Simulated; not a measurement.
In doubt: masses and optical values from hybrid runs of this build are listed as unsure (in some of the runs), which bears on the screening that GW takes from such a start.

ZrO2 (P4_2/nmc), computed twice by G0W0.

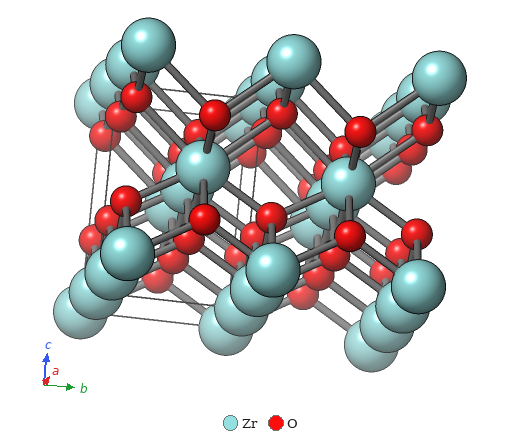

The structure (zirconium light teal, oxygen red). 3×2×1 cells are drawn. Some periodic images of atoms are drawn too.

```yaml
crystal:
  lattice:
    - [3.59610, 0.00000, 0.00000]
    - [0.00000, 3.59610, 0.00000]
    - [0.00000, 0.00000, 5.17700]
  atoms:
    - { symbol: Zr, position: [0.00000, 0.00000, 0.00000] }
    - { symbol: Zr, position: [0.50000, 0.50000, 0.50000] }
    - { symbol: O, position: [0.00000, 0.50000, 0.20300] }
    - { symbol: O, position: [0.00000, 0.50000, 0.70300] }
    - { symbol: O, position: [0.50000, 0.00000, 0.29700] }
    - { symbol: O, position: [0.50000, 0.00000, 0.79700] }
```

The cell and positions come from the Crystallography Open Database and are kept as given unless a step says otherwise. This is not the form that ZrO2 usually takes at ambient conditions.

The first (start PBE, 6×6×4 mesh, 398 empty bands, screening to 190 eV, hard PAW files; 1 × NVIDIA H100 80GB HBM3 (shared by 3 runs) with 4 threads of AMD EPYC 7R13 (Zen 3), shared host) gave, on its mesh: starting gap 4.03 eV, G0W0 gap 5.59 eV, RPA ε∞ (mean) 5.31, 85 s.

The second changes start from PBE to PBE0. What does it give?

It gave: starting gap 6.43 eV, G0W0 gap 6.43 eV, RPA ε∞ (mean) 3.96, 3.2 min. The G0W0 gap moves by +0.83 eV, +2.40 eV from the start and −1.57 eV from the correction. Σc changes by −0.65 eV at the valence top and +0.46 eV at the conduction bottom, and Σx − Vxc between them by −2.68 eV.

Limits: not at the basis limit; no spin-orbit coupling.

[Paths, hosts, dates, memory and timing lines, banners, echoed tables and standing remarks are left out of the program output.]

[Logs are printed without paths, hosts, clocks, repeated set-up lines and the standing remarks that a program may print on its own settings, such as how far it seeks lower states.]

[Runs of the session that timed out or met a known fault of the program may be left out.]

[Cells called generated may have been cut or substituted from an entry of the Crystallography Open Database or the Materials Project.]

[Hosts, paths, dates, database ids (printed as entryN), source tags and the programs' standing remarks are cut or masked in the printed files.]
